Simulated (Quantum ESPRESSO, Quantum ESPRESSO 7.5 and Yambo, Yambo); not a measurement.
## How the form of the self-energy moves the gap of Mg2Si (Fm-3m)

How much does the gap of Mg2Si (Fm-3m) depend on the approximation to the self-energy?

Calculated with Quantum ESPRESSO 7.5 and Yambo 5.3.0; PBE and many-body steps on it, plane waves.

## Step 1: Set-up

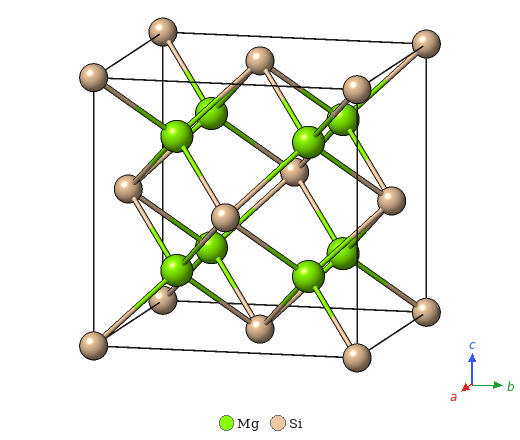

The starting structure, seen slightly off an axis (magnesium green, silicon light orange). This picture shows the conventional cell, with its axes. Some periodic images of atoms are drawn too.

The cell and positions come from the Crystallography Open Database and are kept as given unless a step says otherwise.

## Step 2: Empty states on the mesh, 4×4×4 mesh, 586 bands

This step: Quantum ESPRESSO 7.5; DFT, PBE, plane waves, norm-conserving pseudopotentials.

The sums over transitions need many empty states on a uniform mesh; this step solves for them.

pw.in

```
&control
  calculation = 'nscf'
  prefix = 'x'
  outdir = 'o'
  pseudo_dir = 'pseudo'
/
&system
  ibrav = 0
  nat = 3
  ntyp = 2
  ecutwfc = 76.0
  nbnd = 586
  force_symmorphic = .true.
/
&electrons
  conv_thr = 1e-9
  electron_maxstep = 80
  diago_full_acc = .true.
  diago_thr_init = 5e-6
/
ATOMIC_SPECIES
  Mg 24.305 Mg.upf
  Si 28.085 Si.upf
CELL_PARAMETERS angstrom
  -0.0000000000 3.1750000000 3.1750000000
  3.1750000000 -0.0000000000 3.1750000000
  3.1750000000 3.1750000000 -0.0000000000
ATOMIC_POSITIONS crystal
  Mg 0.2500000000 0.2500000000 0.2500000000
  Mg 0.7500000000 0.7500000000 0.7500000000
  Si 0.0000000000 0.0000000000 0.0000000000
K_POINTS automatic
  4 4 4 0 0 0
```

Command:

```sh
> OMP_NUM_THREADS=1 mpirun -n 4 pw.x -nk 4 -in pw.in > pw.out
```

The program printed:

```text
Program PWSCF v.7.5 starts

     This program is part of the open-source Quantum ESPRESSO suite
     for quantum simulation of materials; please cite
         "P. Giannozzi et al., J. Phys.:Condens. Matter 21 395502 (2009);
         "P. Giannozzi et al., J. Phys.:Condens. Matter 29 465901 (2017);
         "P. Giannozzi et al., J. Chem. Phys. 152 154105 (2020);
     in publications or presentations arising from this work. More details at

     Atomic positions and unit cell read from directory:
     o/x.save/

     Message from routine setup:
[...]
k =-0.3536-0.3536 0.3536 (  4850 PWs)   bands (ev):

[...]
52.3766  52.6742  53.8839  53.8839  54.1025  55.6677  57.2092  57.2092
     [... 62 further rows ...]
   241.6518 241.6742 241.6742 242.0309 242.0309 242.5906 242.5906 243.1920
   243.6647 244.9112

          k = 0.3536 0.0000 0.0000 (  4833 PWs)   bands (ev):

     [... further k-points ...]

     highest occupied, lowest unoccupied level (ev):     5.8639    6.0666

     XML data file, pseudopotentials, collected wavefunctions

=------------------------------------------------------------------------------=
   JOB DONE.
=------------------------------------------------------------------------------=
```

The job ended after 1.7 min (4 MPI ranks of Arm Neoverse V2, shared host; peak memory 1.3 GiB).

Numbers from this step:

```
gap                                                           : 0.2027 eV
k of the valence top                                          : 0, 0, 0
k of the conduction bottom                                    : 0, -0.5, -0.5
least direct gap                                              : 1.861 eV
k points computed                                             : 8
lowest point of the top converged band, above the valence top : 236.3109 eV
```

On this mesh the gap is 0.203 eV.

The density comes from a self-consistent run that is not shown.

## Step 3: Conversion and set-up

This step: Yambo 5.3.0; conversion and set-up on PBE, plane waves, norm-conserving pseudopotentials.

The states are converted to the many-body program's format and the q mesh is built.

Command:

```sh
> (cd o/x.save; p2y > p2y.log; mv SAVE ../..); yambo > setup.log
```

The program printed:

```text
 Yambo, version 5.3.0

 [02] CORE Variables Setup
 =========================

  [02.01] Unit cells
  ==================

  Cell kind             :  FCC
  Atoms in the cell     :  Mg  Si
  number of Mg atoms    :  2
  number of Si atoms    :  1

  List of atomic masses
  Mass of Mg    :  24.30500
  Mass of Si    :  28.08500

  List of atomic coordinates    : [cc]
  Mg1       :  2.999940  2.999940  2.999940  order 1
  Mg2       :  8.999821  8.999821  8.999821  order 2
  Si1       :  0.000000  0.000000  0.000000  order 3

[...]
==========================================

 IBZ Q-points                                      :   8
 BZ  Q-points                                      :   64

 K/Q-points units:
 rlu = crystal or reduced units; cc = cartesian coordinates; iku = interal k-units

 Q [1]          [rlu]:  0.000000  0.000000  0.000000
 Q [2]          [rlu]: -0.54531E-17 -0.54531E-17  0.25000
 Q [3]          [rlu]:  0.10906E-16  0.10906E-16 -0.50000
[...]
Q [7]          [rlu]: -0.14976E-16 -0.50000     -0.50000
 Q [8]          [rlu]:  0.250000 -0.500000 -0.250000

  [03.01] X indexes
  =================

   [03.01.01] Sigma indexes
   ========================

 [06] Game Over & Game summary
```

## Step 4: G0W0, Godby-Needs plasmon pole

Now the one-shot GW correction: screening in the RPA, then the self-energy of the levels asked for.

This step: G0W0 on PBE, plane waves, norm-conserving pseudopotentials.

gw2.in

```
HF_and_locXC
gw0
dyson
ppa
em1d
rim_cut
RandQpts= 1000000
RandGvec= 1 RL
EXXRLvcs= 76 Ry
VXCRLvcs= 304 Ry
Chimod= "HARTREE"
% BndsRnXp
 1 | 246 |
%
NGsBlkXp= 16 Ry
% LongDrXp
 1 | 1 | 1 |
%
% GbndRnge
 1 | 246 |
%
DysSolver= "n"
ExtendOut
PPAPntXp= 27.21138 eV
% QPkrange
 1 | 1 | 11 | 14 |
 7 | 7 | 11 | 14 |
%
```

Command:

```sh
> OMP_NUM_THREADS=1 mpirun -n 4 yambo -F gw2.in -J gw2 -C gw2 > gw2.log
```

The program printed:

```text
 Yambo, version 5.3.0

 [02] CORE Variables Setup
 =========================

  [... cell, symmetries and grids as in the set-up ...]

  [02.05] Energies & Occupations
  ==============================

  [X] === General ===
  [X] Electronic Temperature                        :  0.000000  0.000000 [eV K]
  [X] Bosonic    Temperature                        :  0.000000  0.000000 [eV K]
  [X] Finite Temperature mode                       : no
  [X] El. density                                   :  0.37493E+24 [cm-3]
  [X] Fermi Level                                   :  5.863858 [eV]

  [X] === Gaps and Widths ===
  [X] Conduction Band Min                           :  0.202745 [eV]
  [X] Valence Band Max                              :  0.000000 [eV]
  [X] Filled Bands                                  :  12
  [X] Empty Bands                                   :    13   586
  [X] Direct Gap                                    :  1.861212 [eV]
  [X] Direct Gap localized at k                     :  1
  [X] Indirect Gap                                  :  0.202745 [eV]
  [X] Indirect Gap between kpts                     :   1   7
  [X] Last valence band width                       :  2.659366 [eV]
  [X] 1st conduction band width                     :  2.470837 [eV]

 [03] Transferred momenta grid and indexing
 ==========================================

 IBZ Q-points                                      :   8
 BZ  Q-points                                      :   64

 K/Q-points units:
 rlu = crystal or reduced units; cc = cartesian coordinates; iku = interal k-units

 Q [1]          [rlu]:  0.000000  0.000000  0.000000
 Q [2]          [rlu]: -0.54531E-17 -0.54531E-17  0.25000
 Q [3]          [rlu]:  0.10906E-16  0.10906E-16 -0.50000
 Q [4]          [rlu]:  0.74882E-17  0.25000      0.25000
 Q [5]          [rlu]:  0.17297E-16  0.25000      0.50000
 Q [6]          [rlu]:  0.10906E-16  0.25000     -0.25000
 Q [7]          [rlu]: -0.14976E-16 -0.50000     -0.50000
 Q [8]          [rlu]:  0.250000 -0.500000 -0.250000

 [04] Coloumb potential Random Integration (RIM)
 ===============================================

  [04.01] RIM initialization
  ==========================

  * Diagonal components only detected *

  8 x (sBL volume)        :  0.071778 [a.u.]
  sBZ random points       :  1000000
  Points outside the sBZ  :   7968281
  RL volume               :  0.574225 [a.u.]
  Integrated volume       :  0.576510 [a.u.]

  [04.02] RIM integrals
  =====================

  Gamma point sphere radius             :  0.075384 [a.u.]
  Points outside the sphere             :   800476
  [Int_sBZ(q=0) 1/q^2]*(Vol_sBZ)^(-1/3) =:  7.776341
                                 should be <:  7.795600

  Summary of Coulomb integrals for non-metallic bands |Q|[au] RIM/Bare

  Q [1] 0.100000E-4 0.997530 * Q [2] 0.226729 1.068569
  Q [4] 0.261805 1.067204 * Q [6] 0.370248 1.029847
  Q [5] 0.434154 1.022730 * Q [3] 0.453459 1.020753
  Q [7] 0.523609 1.017560 * Q [8] 0.585413 1.014308

 [WARNING] [Xp] User bands 1-246 break level degeneracy

 [05] Dipoles
 ============

  [05.01] Setup: observables and procedures
  =========================================

 [06] Dynamic Dielectric Matrix (PPA)
 ====================================

 [WR./gw2//ndb.pp]---------------------------------------------------------------
  Brillouin Zone Q/K grids (IBZ/BZ)                :    8   64    8   64
  RL vectors                                       :   5817 [WF]
  Coulomb cutoff potential                         : none
  Electronic Temperature                           :  0.000000 [K]
  Bosonic    Temperature                           :  0.000000 [K]
  PPA    diel. fun.  energies                      : Perdew, Burke & Ernzerhof(X)+Perdew, Burke & Ernzerhof(C)
  wavefunctions                                    : Perdew, Burke & Ernzerhof(X)+Perdew, Burke & Ernzerhof(C)
  Global Gauge                                     : length
  X matrix size                                    :   531
  X band range                                     :    1  246
  X e/h energy range                               : -1.000000 -1.000000 [eV]
  X Time ordering                                  : R
  X Hxc Kernel                                     : HARTREE
  X Drude frequency                                :  0.000000  0.000000
  X poles                                          :  100.0000 [o/o]
  RL vectors in the sum                            :   5817
  [r,Vnl] included                                 : yes
  Field direction                                  :  0.577350E-5  0.577350E-5  0.577350E-5
  BZ energy Double Grid                            : no
  BZ energy DbGd points                            : 0
  BZ Q point size factor                           : -1.000000
  X Optical Averaged directions                    : none

 [07] Local Exchange-Correlation + Non-Local Fock
 ================================================

 [VXC] Plane waves :   38781
 [EXS] Plane waves :   4957

 QP @ state[ 1 ] K range:  1  1
 QP @ state[ 1 ] b range:  11  14
 QP @ state[ 2 ] K range:   7   7
 QP @ state[ 2 ] b range:  11  14

 [xc] Functional : Perdew, Burke & Ernzerhof(X)+Perdew, Burke & Ernzerhof(C)
 [xc] LIBXC used to calculate xc functional
  PP Number of Atomic Species                      :  2
  NLCC RL compoments                               :   38781
  PP Number of Atomic Species                      :  2
  NLCC RL compoments                               :   38781

 [xc] E_xc :  -17.07147 [Ha]
      E_xc :  -34.14294 [Ry]

  Local XC kind (lXC) : Perdew, Burke & Ernzerhof(X)+Perdew, Burke & Ernzerhof(C)
  Non-Local XC kind (nlXC) : Hartree-Fock

  Corrections @ K [1] :  [eV]
 <11|nlXC|11> = -11.28473 -0.58703E-18 <11|lXC|11> = -10.07632 -0.21194E-20
 <12|nlXC|12> = -11.28474  0.56716E-17 <12|lXC|12> = -10.07632 -0.28327E-20
 <13|nlXC|13> = -5.185834  0.45188E-18 <13|lXC|13> = -9.238954  0.12082E-20
 <14|nlXC|14> = -5.463034 -0.27042E-17 <14|lXC|14> = -9.525676 -0.39270E-22

  Corrections @ K [7] :  [eV]
 <11|nlXC|11> = -11.85464 -0.12707E-17 <11|lXC|11> = -9.783830 -0.37440E-20
 <12|nlXC|12> = -11.85472 -0.90501E-17 <12|lXC|12> = -9.783830 -0.91459E-16
 <13|nlXC|13> = -4.453223 -0.31653E-17 <13|lXC|13> = -7.735276 -0.36878E-16
 <14|nlXC|14> = -5.995907  0.51281E-17 <14|lXC|14> = -9.451224  0.41304E-16

 [08] Dyson equation: Newton solver
 ==================================

  [08.01] G0W0 (W PPA)
  ====================

  [  GW  ] Bands range     :    1  246
  [GW/PPA] G damping       :  0.100000 [eV]

  QP @ state[ 1 ] K range:  1  1
  QP @ state[ 1 ] b range:  11  14
  QP @ state[ 2 ] K range:   7   7
  QP @ state[ 2 ] b range:  11  14

   Sc/G bands                                       :    1  246
   Sc/G damping                                     :  0.100000 ev
   Sc bands terminator                              : no
   Sx RL components                                 :   4957

   QP @ state[ 1 ] K range                          :  1  1
   QP @ state[ 1 ] b range                          :  11  14
   QP @ state[ 2 ] K range                          :   7   7
   QP @ state[ 2 ] b range                          :  11  14
   GF energies kind                                 : Perdew, Burke & Ernzerhof(X)+Perdew, Burke & Ernzerhof(C)
   GF WF`s kind                                     : Perdew, Burke & Ernzerhof(X)+Perdew, Burke & Ernzerhof(C)
   Xs energies kind                                 : Perdew, Burke & Ernzerhof(X)+Perdew, Burke & Ernzerhof(C)
   Xs WF`s kind                                     : Perdew, Burke & Ernzerhof(X)+Perdew, Burke & Ernzerhof(C)

 [11] Game Over & Game summary
```

Hardware: 4 MPI ranks.

This step gave:

```yaml
g0w0_gap_on_the_points_computed: 0.6682 eV
starting_gap_on_the_mesh: 0.2027 eV
k_of_the_valence_top: 0, 0, 0
k_of_the_conduction_bottom: 0, -0.5, -0.5
least_direct_g0w0_gap_on_the_computed_points: 2.363 eV
z_at_the_valence_top: 0.7609
z_at_the_conduction_bottom: 0.7825
```

The gap on the mesh goes from 0.20 eV to 0.67 eV, a correction of +0.47 eV.

(Part 1 of 2 ends here.)

[Paths, hosts, dates, memory and timing lines, banners, echoed tables and standing remarks are left out of the program output.]

[Logs are printed without paths, hosts, clocks, repeated set-up lines and the standing remarks that a program may print on its own settings, such as how far it seeks lower states.]

[Runs of the session that timed out or met a known fault of the program may be left out.]

[Hosts, paths, dates, database ids (printed as entryN), source tags and the programs' standing remarks are cut or masked in the printed files.]
